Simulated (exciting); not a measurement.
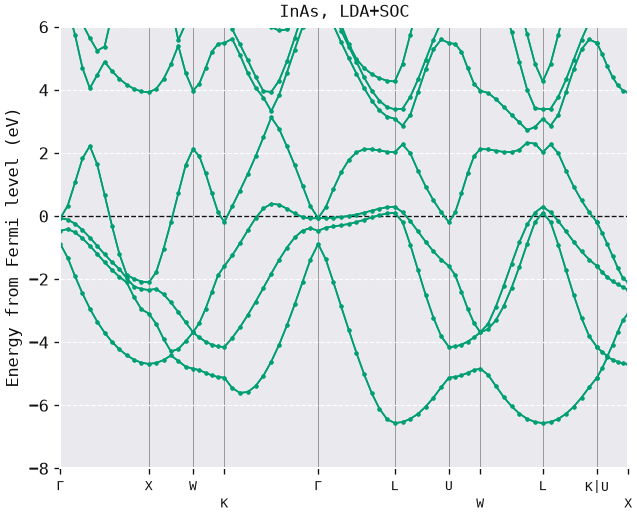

Band structure. Energies are counted from the Fermi level.

Which Bravais lattice do the labels of the path belong to?

Answer. A face-centred cubic lattice: the path Γ–X–W–K–Γ–L–U–W–L–K|U–X runs through the special points of its Brillouin zone.

Calculation on rocksalt InAs, space group Fm-3m, 2 atoms in the primitive cell; cubic a = 5.755 Å.

exciting; LDA, all-electron LAPW+lo, shipped species files, valence relativity iora*, spin-orbit coupling, no magnetisation, 6×6×6 k mesh, Gaussian smearing of 0.01 eV.

Is there a gap at the Fermi level?

Answer. A metal: 6 spinor bands cross the Fermi level along this path (the two partners of a degenerate pair count as two).

On which lines of the path do bands cross the Fermi level?

Answer. Bands cross the Fermi level on Γ–X, X–W, W–K, K–Γ, Γ–L, L–U, U–W, W–L and L–K, and not on U–X.

Which levels at L lie nearest to the Fermi level?

Answer. At L the nearest levels lie 6.57 eV below and 0.10 eV above the Fermi level.

The k mesh is thin for a metal, so its Fermi level is uncertain. The usual form of InAs is zincblende. Bands are joined in order of energy, so crossings between the computed points show as kinks or gaps.

Timing: the LDA band structure with spin-orbit coupling behind this (2 atoms in its input) needed 2.8 min (wall time) on one thread of AMD EPYC 9R45 (Zen 5). Launch command: `OMP_NUM_THREADS=1 exciting_smp`. The host was shared, so the time is rough.
